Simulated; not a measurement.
# CH4 (singlet): correlated methods under varied settings at scale of all distances = 0.893

Aim: run CH4 (singlet) at one geometry under a spread of methods and options, and see what each costs and gives.

The runs use an electronic-structure code, Gaussian basis; the settings change from run to run.

16 further runs of the same task are left out: 2 for a known fault of the program, 12 that didn't finish, 2 set aside as unsound or not needed. Runs told in other sessions of the task aren't counted.

## 1. What is computed

The geometry derives from a PBE0/def2-TZVP stationary point (not a proven minimum). All distances are scaled together.

5 atoms, charge 0, spin multiplicity 1.

Atoms are counted from 1 here; the program's logs count them from 0.

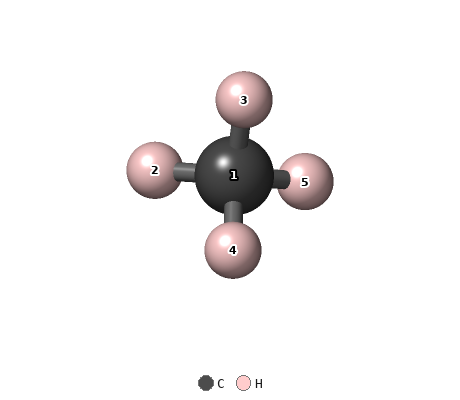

The geometry (carbon dark grey, hydrogen pink); atoms are numbered from 1 in the order of the file.

## 2. HF/def2-mTZVP

in.yaml reads:

```yaml
crystal:
  periodic: [false, false, false]
  atoms:
    - {symbol: C, position_ang: [0.000000, 0.000000, 0.000000]}
    - {symbol: H, position_ang: [0.560837, 0.562600, 0.561896]}
    - {symbol: H, position_ang: [-0.564002, -0.559671, 0.561652]}
    - {symbol: H, position_ang: [-0.559549, 0.560952, -0.564820]}
    - {symbol: H, position_ang: [0.562713, -0.563880, -0.558727]}
basis:
  gaussian: {orbitals: def2-mTZVP, point_charges: [{charge: -0.50, position_ang: [4.452, -0.998, -0.798]}]}
magnetization: {spin_polarized: false}
hamiltonian: {xc: hf}
scf: {lower_state_search: full}
output: {orbitals: {seedname: orbitals}}
```

On the command line:

```console
dft run in.yaml --threads 1 --pin off --events-out ev --progress --plain --max-ram 2393MiB
```

Log:

```text
Functional definition: HF
  name "HF"
  cite "Fock, Z. Phys. 61, 126 (1930) doi:10.1007/BF01340294"
  parent pbe
  exchange = exact_x
  correlation = 0
321 factors; integrals over basis functions are off by at most 9.1e-4 eV
mean field evaluation 1: about -1091.3348 eV, gradient 2.8e1 eV
mean field evaluation 2: about -1091.3382 eV, gradient 2.8e1 eV
mean field evaluation 4: about -1092.9727 eV, gradient 1.5e0 eV
mean field evaluation 8: about -1092.9830 eV, gradient 2.4e-4 eV
mean field -1092.98302719 eV, -40.1663853989 hartree, gradient 1.4e-5 eV, S^2 0.000000; 0 other end points of the search recorded, 0 dependent functions left out
reference -1092.98302719 eV, -40.1663853989 hartree; 5, 5 occupied and 26, 26 virtual orbitals, 321 factors
Total energy: -1092.98302719 eV, -40.1663853989 hartree
```

Wall time 0.09 s (1 thread of Arm Neoverse V2, shared host).

## 3. CCSD(T) on UHF/def2-mTZVP

in.yaml, as its differences from that of step 2:

```diff
@@ -9,6 +9,4 @@
 basis:
-  gaussian: {orbitals: def2-mTZVP, point_charges: [{charge: -0.50, position_ang: [4.452, -0.998, -0.798]}]}
-magnetization: {spin_polarized: false}
-hamiltonian: {xc: hf}
-scf: {lower_state_search: full}
-output: {orbitals: {seedname: orbitals}}
+  gaussian: {orbitals: def2-mTZVP}
+magnetization: {spin_polarized: true, initial_magnetization: 0}
+correlation: {method: ccsd_t, electrons: outside_noble_gas}
```

The command is unchanged.

Log:

```text
Functional definition: HF
  name "HF"
  cite "Fock, Z. Phys. 61, 126 (1930) doi:10.1007/BF01340294"
  parent pbe
  exchange = exact_x
  correlation = 0
321 factors; integrals over basis functions are off by at most 9.1e-4 eV
mean field evaluation 1: about -1091.3283 eV, gradient 2.0e1 eV
mean field evaluation 2: about -1091.3317 eV, gradient 2.0e1 eV
mean field evaluation 4: about -1092.9663 eV, gradient 1.0e0 eV
mean field evaluation 8: about -1092.9767 eV, gradient 1.9e-4 eV
mean field evaluation 16: about -1092.9767 eV, gradient 1.7e-6 eV
mean field -1092.97666810 eV, -40.1661517066 hartree, gradient 1.7e-6 eV, S^2 0.000000; 0 other end points of the search recorded, 0 dependent functions left out
1 core orbitals not correlated: weight in the atoms' cores, before any rotation towards them, 1.000 or more for the frozen orbitals, at most 0.000 for the correlated occupied ones
reference -1092.97666810 eV, -40.1661517066 hartree; 4, 4 occupied and 26, 26 virtual orbitals, 321 factors
second order -3.85349335 eV of doubles, -0.00000000 eV of singles
cycle   1  -4.21689799 eV  change   -3.6e-1 eV  update   3.9e-2
cycle   2  -4.34567360 eV  change   -1.3e-1 eV  update   1.1e-2
cycle   3  -4.35559230 eV  change   -9.9e-3 eV  update   2.4e-3
cycle   4  -4.35537289 eV  change    2.2e-4 eV  update   5.0e-4
cycle   5  -4.35533814 eV  change    3.5e-5 eV  update   1.1e-4
cycle   6  -4.35535734 eV  change   -1.9e-5 eV  update   1.7e-5
cycle   7  -4.35536261 eV  change   -5.3e-6 eV  update   3.7e-6
perturbative correction -0.07991755 eV, -0.0029369159 hartree
Total energy: -1097.41194826 eV, -40.3291452462 hartree
```

Wall time 0.33 s (1 thread of Arm Neoverse V2, shared host).

From the report: ⟨S²⟩ of the determinant 0.000 (pure singlet: 0.00); correlation -4.4353 eV; T1 0.008; largest double amplitude 0.04.

## 4. NEVPT4(SD)(2,5)/6-31G

in.yaml, as its differences from that of step 3:

```diff
@@ -9,4 +9,3 @@
 basis:
-  gaussian: {orbitals: def2-mTZVP}
-magnetization: {spin_polarized: true, initial_magnetization: 0}
-correlation: {method: ccsd_t, electrons: outside_noble_gas}
+  gaussian: {orbitals: 6-31G}
+correlation: {method: fic_nevpt4_sd, electrons: outside_noble_gas, active_space: {window: {electrons: 2, orbitals: 5}, states: [{multiplicity: 1, weights: [1, 1]}]}}
```

Same command.

Log:

```text
Functional definition: HF
  name "HF"
  cite "Fock, Z. Phys. 61, 126 (1930) doi:10.1007/BF01340294"
  parent pbe
  exchange = exact_x
  correlation = 0
394 factors; integrals over basis functions are off by at most 4.1e-8 eV
mean field evaluation 1: about -1091.3310 eV, gradient 2.1e1 eV
mean field evaluation 2: about -1091.3280 eV, gradient 2.1e1 eV
mean field evaluation 4: about -1092.2687 eV, gradient 1.1e0 eV
mean field evaluation 8: about -1092.2726 eV, gradient 1.4e-6 eV
mean field -1092.27260426 eV, -40.1402778376 hartree, gradient 3.2e-6 eV, S^2 0.000000; 0 other end points of the search recorded, 0 dependent functions left out
reference -1092.27260426 eV, -40.1402778376 hartree; 5, 5 occupied and 12, 12 virtual orbitals, 394 factors
state -1092.54556531 eV, -40.1503089711 hartree
state -1077.74310674 eV, -39.6063286521 hartree
state -1092.54556531 eV, -40.1503089711 hartree; corrected -1095.17798726 eV, -40.2470486934 hartree
state -1077.74310674 eV, -39.6063286521 hartree; corrected -1080.58806111 eV, -39.7108787970 hartree
Total energy: -1087.88302418 eV, -39.9789637452 hartree
```

Wall time 0.51 s (1 thread of Arm Neoverse V2, shared host).

From the report: 25 determinants; active occupations (of the averaged states) 1.49, 0.50, 0.01, 0.01, 0.00.

## 5. NEVPT4(SD)(8,6)/6-31G

in.yaml, as its differences from that of step 4:

```diff
@@ -10,2 +10,3 @@
   gaussian: {orbitals: 6-31G}
-correlation: {method: fic_nevpt4_sd, electrons: outside_noble_gas, active_space: {window: {electrons: 2, orbitals: 5}, states: [{multiplicity: 1, weights: [1, 1]}]}}
+correlation: {method: fic_nevpt4_sd, electrons: valence, active_space: {window: {electrons: 8, orbitals: 6}}}
+scf: {lower_state_search: full}
```

Launched as before.

Log:

```text
Functional definition: HF
  name "HF"
  cite "Fock, Z. Phys. 61, 126 (1930) doi:10.1007/BF01340294"
  parent pbe
  exchange = exact_x
  correlation = 0
255 factors; integrals over basis functions are off by at most 1.9e-4 eV
mean field evaluation 1: about -1091.3310 eV, gradient 2.1e1 eV
mean field evaluation 2: about -1091.3280 eV, gradient 2.1e1 eV
mean field evaluation 4: about -1092.2687 eV, gradient 1.1e0 eV
mean field evaluation 8: about -1092.2726 eV, gradient 1.4e-6 eV
mean field -1092.27258165 eV, -40.1402770069 hartree, gradient 3.0e-6 eV, S^2 0.000000; 0 other end points of the search recorded, 0 dependent functions left out
reference -1092.27258165 eV, -40.1402770069 hartree; 5, 5 occupied and 12, 12 virtual orbitals, 255 factors
state -1093.05776929 eV, -40.1691321202 hartree
state -1093.05776929 eV, -40.1691321202 hartree; corrected -1095.13763173 eV, -40.2455656551 hartree
Total energy: -1095.13763173 eV, -40.2455656551 hartree
```

Run time: 0.66 s. Hardware: 1 thread of Arm Neoverse V2, shared host.

From the report: 65 determinants; active occupations 2.00, 2.00, 1.99, 1.99, 0.01, 0.01.

## 6. BCCD on UHF/def2-mTZVP

in.yaml, as its differences from that of step 5:

```diff
@@ -9,4 +9,5 @@
 basis:
-  gaussian: {orbitals: 6-31G}
-correlation: {method: fic_nevpt4_sd, electrons: valence, active_space: {window: {electrons: 8, orbitals: 6}}}
-scf: {lower_state_search: full}
+  gaussian: {orbitals: def2-mTZVP}
+magnetization: {spin_polarized: true, initial_magnetization: 0}
+correlation: {method: bccd, electrons: valence}
+scf: {omitted_lower_state_checks: [cluster_reference]}
```

The command is unchanged.

Log:

```text
Functional definition: HF
  name "HF"
  cite "Fock, Z. Phys. 61, 126 (1930) doi:10.1007/BF01340294"
  parent pbe
  exchange = exact_x
  correlation = 0
these checks for a lower state are left out or cut short: cluster_reference
321 factors; integrals over basis functions are off by at most 9.1e-4 eV
mean field evaluation 1: about -1091.3283 eV, gradient 2.0e1 eV
mean field evaluation 2: about -1091.3317 eV, gradient 2.0e1 eV
mean field evaluation 4: about -1092.9663 eV, gradient 1.0e0 eV
mean field evaluation 8: about -1092.9767 eV, gradient 1.9e-4 eV
mean field -1092.97666810 eV, -40.1661517066 hartree, gradient 1.7e-6 eV, S^2 0.000000; 0 other end points of the search recorded, 0 dependent functions left out
1 core orbitals not correlated: weight in the atoms' cores, before any rotation towards them, 1.000 or more for the frozen orbitals, at most 0.000 for the correlated occupied ones
reference -1092.97666810 eV, -40.1661517066 hartree; 4, 4 occupied and 26, 26 virtual orbitals, 321 factors
second order -3.85349335 eV of doubles, -0.00000000 eV of singles
cycle   1  -4.21978102 eV  change   -3.7e-1 eV  update   3.9e-2
cycle   2  -4.33633151 eV  change   -1.2e-1 eV  update   1.2e-2
cycle   3  -4.34946390 eV  change   -1.3e-2 eV  update   3.1e-3
cycle   4  -4.34952602 eV  change   -6.2e-5 eV  update   6.8e-4
cycle   5  -4.34937150 eV  change    1.5e-4 eV  update   1.5e-4
cycle   6  -4.34939761 eV  change   -2.6e-5 eV  update   2.7e-5
cycle   7  -4.34940458 eV  change   -7.0e-6 eV  update   5.3e-6
Total energy: -1097.32607268 eV, -40.3259893768 hartree
Checks for a lower state left out: cluster_reference
```

Wall time 0.39 s (1 thread of Arm Neoverse V2, shared host).

From the report: ⟨S²⟩ of the determinant 0.000 (pure singlet: 0.00); correlation -4.3494 eV; largest double amplitude 0.04.

## 7. CCSDTQ on UHF/STO-3G

in.yaml, as its differences from that of step 6:

```diff
@@ -9,5 +9,5 @@
 basis:
-  gaussian: {orbitals: def2-mTZVP}
+  gaussian: {orbitals: STO-3G}
 magnetization: {spin_polarized: true, initial_magnetization: 0}
-correlation: {method: bccd, electrons: valence}
-scf: {omitted_lower_state_checks: [cluster_reference]}
+correlation: {method: ccsdtq, electrons: outside_noble_gas, diis_vectors: 12}
+output: {forces: true}
```

Launched as before.

Log:

```text
Functional definition: HF
  name "HF"
  cite "Fock, Z. Phys. 61, 126 (1930) doi:10.1007/BF01340294"
  parent pbe
  exchange = exact_x
  correlation = 0
125 factors; integrals over basis functions are off by at most 1.5e-8 eV
mean field evaluation 1: about -1079.5451 eV, gradient 3.9e0 eV
mean field evaluation 2: about -1079.5830 eV, gradient 3.9e0 eV
mean field evaluation 4: about -1079.6836 eV, gradient 1.1e-3 eV
mean field evaluation 8: about -1079.5451 eV, gradient 3.9e0 eV
mean field -1079.68352060 eV, -39.6776375464 hartree, gradient 5.0e-6 eV, S^2 0.000000; 0 other end points of the search recorded, 0 dependent functions left out
1 core orbitals not correlated: weight in the atoms' cores, before any rotation towards them, 1.000 or more for the frozen orbitals, at most 0.000 for the correlated occupied ones
reference -1079.68352060 eV, -39.6776375464 hartree; 4, 4 occupied and 4, 4 virtual orbitals, 125 factors
second order -1.22605617 eV of doubles, -0.00000000 eV of singles
cycle   1  -1.54738665 eV  change   -3.2e-1 eV  update   3.5e-2
cycle   2  -1.69510251 eV  change   -1.5e-1 eV  update   1.2e-2
cycle   3  -1.69973717 eV  change   -4.6e-3 eV  update   1.5e-3
cycle   4  -1.69985226 eV  change   -1.2e-4 eV  update   2.4e-4
cycle   5  -1.69981118 eV  change    4.1e-5 eV  update   1.6e-5
cycle   6  -1.69982081 eV  change   -9.6e-6 eV  update   3.0e-6
cycle   7  -1.69981790 eV  change    2.9e-6 eV  update   5.1e-7
cycle   8  -1.69981808 eV  change   -1.8e-7 eV  update   6.0e-8
the calculation of the forces begins
Total energy: -1081.38333868 eV, -39.7401047087 hartree
Atom 0 at     0.000000     0.000000     0.000000 Å, force    -0.000000     0.000000     0.000014 eV/Å
Atom 1 at     0.560837     0.562600     0.561896 Å, force     4.345423     4.359078     4.353623 eV/Å
Atom 2 at    -0.564002    -0.559671     0.561652 Å, force    -4.369944    -4.336389     4.351736 eV/Å
Atom 3 at    -0.559549     0.560952    -0.564820 Å, force    -4.335444     4.346316    -4.376291 eV/Å
Atom 4 at     0.562713    -0.563880    -0.558727 Å, force     4.359966    -4.369005    -4.329082 eV/Å
Dipole moment:    -0.000000     0.000000     0.000000 e Å
```

It took 34 s on 1 thread of Arm Neoverse V2, shared host.

From the report: ⟨S²⟩ of the determinant 0.000 (pure singlet: 0.00); correlation -1.6998 eV; T1 0.000; largest double amplitude 0.06.

## 8. The runs in one table

| level | correlated | functions | energy (eV) | time |
| --- | --- | --- | --- | --- |
| HF/def2-mTZVP (beside a point charge) |  | 31 | -1092.9830 | 0.09 s |
| CCSD(T) on UHF/def2-mTZVP | outside noble gas | 31 | -1097.4119 | 0.33 s |
| NEVPT4(SD)(2,5)/6-31G (mean of several states) | outside noble gas | 17 | -1087.8830 | 0.51 s |
| NEVPT4(SD)(8,6)/6-31G | valence | 17 | -1095.1376 | 0.66 s |
| BCCD on UHF/def2-mTZVP | valence | 31 | -1097.3261 | 0.39 s |
| CCSDTQ on UHF/STO-3G | outside noble gas | 9 | -1081.3833 | 34 s |

## 9. Outcome

```
quantity                                          value
    runs                                              6
quickest  HF/def2-mTZVP (beside a point charge), 0.09 s
 slowest                     CCSDTQ on UHF/STO-3G, 34 s
```

Total energies in different bases, with other cores or another treatment of relativity can't be set against each other. CCSDTQ on UHF/STO-3G took 373 times as long as HF/def2-mTZVP (beside a point charge); the jobs differ in more than the method.
